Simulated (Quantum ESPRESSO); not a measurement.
# BaF2 (Frankdicksonite): the LO frequency by hand

How high does the longitudinal optical mode of BaF2 (Frankdicksonite) lie, given the transverse one, the Born charge and ε∞?

Main program and level: Quantum ESPRESSO 8.0 development, patched; DFT LDA, scalar-relativistic, plane waves, PseudoDojo norm-conserving pseudopotentials.

## 1. The relaxed structure

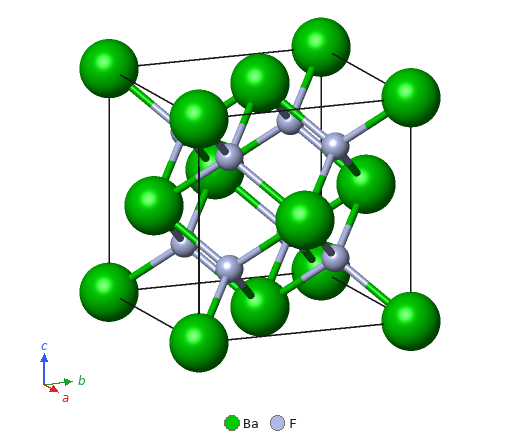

The cell as given, slightly off an axis (barium green, fluorine light blue). This picture shows the conventional cell, with its axes. Some periodic images of atoms are drawn too.

This is the cell after its relaxation at this level of theory, not the database cell from which that began.

## 2. What the response run gave

A linear-response run on the relaxed cell, with the response to an electric field; only its zone-centre results are used. Cutoff 84 Ry, k mesh 8×8×8.

What it wrote:

```text
[banners, grids, parts of the stress and lines that vanish by symmetry left out]
Program PHONON v.8.0dev
     Dynamical matrices for q-points given in input
     (   1q-points):
[...]
Exchange-correlation= PW
                           (   1   4   0   0   0   0   0)
[...]
kinetic-energy cut-off    =      84.0000  Ry
     charge density cut-off    =     336.0000  Ry
     convergence threshold     =      1.0E-18
[...]
Exchange-correlation= PW
                           (   1   4   0   0   0   0   0)
[...]
q = (   0.0000000   0.0000000   0.0000000 )
     49 Sym.Ops. (with q -> -q+G )
     G cutoff =  558.0632  (  39189 G-vectors)     FFT grid: ( 48, 48, 48)
     number of k points=    29
[...]
Mode symmetry, O_h (m-3m)  point group:
[...]
Dielectric constant
[...]
End of electric fields calculation
          Dielectric constant in cartesian axis
          (       2.449198968       0.000000000       0.000000000 )
          (       0.000000000       2.449198968       0.000000000 )
          (       0.000000000       0.000000000       2.449198968 )
          Effective charges (d Force / dE) in cartesian axis without acoustic sum rule applied (asr)
           atom    1  Ba    Mean Z*:        2.61765
      Ex  (        2.61765        0.00000        0.00000 )
      Ey  (        0.00000        2.61765       -0.00000 )
      Ez  (        0.00000       -0.00000        2.61765 )
           atom    2  F     Mean Z*:       -1.30876
      Ex  (       -1.30876        0.00000       -0.00000 )
      Ey  (        0.00000       -1.30876       -0.00000 )
      Ez  (       -0.00000       -0.00000       -1.30876 )
           atom    3  F     Mean Z*:       -1.30876
      Ex  (       -1.30876       -0.00000        0.00000 )
      Ey  (       -0.00000       -1.30876       -0.00000 )
      Ez  (        0.00000       -0.00000       -1.30876 )
          Effective charges Sum: Mean:        0.00013
[...]
Effective charges (d Force / dE) in cartesian axis with asr applied:
           atom    1  Ba    Mean Z*:        2.61761
[...]
atom    2  F     Mean Z*:       -1.30880
[...]
atom    3  F     Mean Z*:       -1.30880
[...]
Dielectric constant from finite-differences
          (       2.449188440       0.000000000      -0.000000000 )
          (       0.000000000       2.449188440      -0.000000000 )
          (       0.000000000      -0.000000000       2.449188440 )
[...]
(      -0.000000000      -0.000000000      -0.000000000 )
          (      -0.000000000      -0.000000000      -0.000000000 )
[...]
(       0.000000000       0.000000000      -0.000000000 )
          (       0.119603599      -0.000000000      -0.000000000 )
          (      -0.000000000       0.119603599       0.000000000 )
          (       0.119603599      -0.000000000      -0.000000000 )
          (       0.000000000       0.000000000       0.000000000 )
[...]
Representation #   1 modes #   1   2   3
[...]
End of self-consistent calculation
     Convergence has been achieved
     Representation #   2 modes #   4   5   6
[...]
End of self-consistent calculation
     Convergence has been achieved
     Representation #   3 modes #   7   8   9
[...]
End of self-consistent calculation
     Convergence has been achieved
[...]
Dielectric constant in cartesian axis
          (       2.449198968       0.000000000       0.000000000 )
          (       0.000000000       2.449198968       0.000000000 )
          (       0.000000000       0.000000000       2.449198968 )
          Effective charges (d Force / dE) in cartesian axis without acoustic sum rule applied (asr)
           atom    1  Ba    Mean Z*:        2.61765
      Ex  (        2.61765        0.00000        0.00000 )
      Ey  (        0.00000        2.61765       -0.00000 )
      Ez  (        0.00000       -0.00000        2.61765 )
           atom    2  F     Mean Z*:       -1.30876
      Ex  (       -1.30876        0.00000       -0.00000 )
      Ey  (        0.00000       -1.30876       -0.00000 )
      Ez  (       -0.00000       -0.00000       -1.30876 )
           atom    3  F     Mean Z*:       -1.30876
      Ex  (       -1.30876       -0.00000        0.00000 )
      Ey  (       -0.00000       -1.30876       -0.00000 )
      Ez  (        0.00000       -0.00000       -1.30876 )
          Effective charges Sum: Mean:        0.00013
[...]
Effective charges (d Force / dE) in cartesian axis with asr applied:
           atom    1  Ba    Mean Z*:        2.61761
[...]
atom    2  F     Mean Z*:       -1.30880
[...]
atom    3  F     Mean Z*:       -1.30880
[...]
q = (    0.000000000   0.000000000   0.000000000 )
[...]
freq (    1) =      -0.033261 [THz] =      -1.109452 [cm-1]
     freq (    2) =      -0.033261 [THz] =      -1.109452 [cm-1]
     freq (    3) =      -0.033261 [THz] =      -1.109452 [cm-1]
     freq (    4) =       6.061257 [THz] =     202.181784 [cm-1]
     freq (    5) =       6.061257 [THz] =     202.181784 [cm-1]
     freq (    6) =       6.061257 [THz] =     202.181784 [cm-1]
     freq (    7) =       7.757515 [THz] =     258.762862 [cm-1]
     freq (    8) =       7.757515 [THz] =     258.762862 [cm-1]
     freq (    9) =       7.757515 [THz] =     258.762862 [cm-1]
[...]
Mode symmetry, O_h (m-3m)  point group:
     freq (   1-   3) =         -1.1  [cm-1]   --> T_1u G_15  G_4- I
     freq (   4-   6) =        202.2  [cm-1]   --> T_1u G_15  G_4- I
     freq (   7-   9) =        258.8  [cm-1]   --> T_2g G_25' G_5+ R

   JOB DONE.
```

```csv
quantity,value
cell volume Ω (Å³),55.634
mass of Ba (u),137.327
mass of F (u),18.998
"Born charge of Ba, raw (e)",2.618
"Born charge of F, raw (e)",-1.309
ε∞,2.449
ω(TO) after the sum rule (cm⁻¹),202.2
```

## 3. The calculation

The charges must sum to zero over the cell; taking off their mean, 0.000 e, leaves Z* = 2.618 e on Ba. In the polar mode Ba moves against the two F, so the reduced mass is μ = 137.33 × 38.00 / 175.32 = 29.762 u.

A longitudinal wave builds up a field that adds to the restoring force: ω(LO)² = ω(TO)² + 4π Z*² / (μ Ω ε∞), in Hartree atomic units. With μ = 54253 electron masses and Ω = 375.44 bohr³ the second term is 1.7260e-06 Ha², or 83138 cm⁻² (1 Ha = 219474.6 cm⁻¹).

So ω(LO) = √(40881 + 83138) = 352.2 cm⁻¹, and by the Lyddane-Sachs-Teller relation ε₀ = ε∞ (ω(LO)/ω(TO))² = 7.43.

## 4. Check against the program

The analysis program adds the same non-analytic term to the full matrix, here for q along (1 0 0).

What it wrote:

```text
[banners, grids, parts of the stress and lines that vanish by symmetry left out]
[banner, memory and clock lines left out]
Program DYNMAT v.8.0dev

     Reading Dynamical Matrix from file g.dyn
     ...Force constants read
     ...epsilon and Z* read
     ...Raman cross sections read

     Polarizability (A^3 units)
     multiply by 0.674279 for Clausius-Mossotti correction (not under assume_isolated = 'mt')
         6.415970    0.000000    0.000000
         0.000000    6.415970    0.000000
         0.000000    0.000000    6.415970

     IR activities are in (D/A)^2/amu units
     Raman activities are in A^4/amu units
     multiply Raman by 0.206708 for Clausius-Mossotti correction (not under assume_isolated = 'mt')

# mode   [cm-1]    [THz]      IR          Raman   depol.fact
    1     -0.00   -0.0000    0.0000         0.0000    0.7435
    2      0.00    0.0000    0.0000         0.0000    0.7245
[...]
8    258.77    7.7579    0.0000         2.2135    0.7500
    9    352.17   10.5577    5.3115         0.0000    0.6275

[end of the log left out, with the tail of the file of modes that dynmat.x writes under the same name]
```

ε₀ comes from the program's run without a direction of q.

```csv
quantity,by hand,program
ω(LO) (cm⁻¹),352.2,352.2
ε₀,7.43,7.43
```

## 5. Results

* TO mode: 202.2 cm⁻¹
* LO mode: 352.2 cm⁻¹
* static dielectric constant: 7.430

In words: The LO mode of BaF2 (Frankdicksonite) lies at 352 cm⁻¹, 150 cm⁻¹ above the TO mode; the formula meets the program within 0.1 cm⁻¹, as it must for a cubic crystal with one polar mode. ω(LO)² − ω(TO)² goes with Z*²/ε∞: an error of 5 % in ε∞ would move the LO mode by 5.7 cm⁻¹, and semilocal functionals tend to overestimate ε∞. These are harmonic values at zero temperature, at the volume of this functional, for the structure held cubic; stability elsewhere in the zone is no part of this calculation.

Wall times in the study that this comes from, which may hold more runs than are used here (LDA, BaF2, 3 atoms, k-mesh 8×8×8, cutoff 84 Ry), on shared hosts:

| program | run | hardware | runs | wall time |
| --- | --- | --- | --- | --- |
| Quantum ESPRESSO's pw.x | SCF | 4 MPI ranks of AMD EPYC (Zen 3) | 1 | 28 s |
| Quantum ESPRESSO's ph.x | phonons by linear response | 4 MPI ranks of AMD EPYC (Zen 3) | 1 | 26 min |
| Quantum ESPRESSO's dynmat.x | zone-centre modes, IR and Raman | 1 thread of AMD EPYC (Zen 3) | 2 | 0.82 to 0.84 s each |

Each time is that of one step. Some steps read the files of earlier runs, which need not all be listed here.

[Host names and launcher messages were left out of these logs when they were recorded.]

[Logs are printed without paths, hosts, clocks, repeated set-up lines and the standing remarks that a program may print on its own settings, such as how far it seeks lower states.]

[Hosts, paths, dates, database ids (printed as entryN), source tags and the programs' standing remarks are cut or masked in the printed files.]
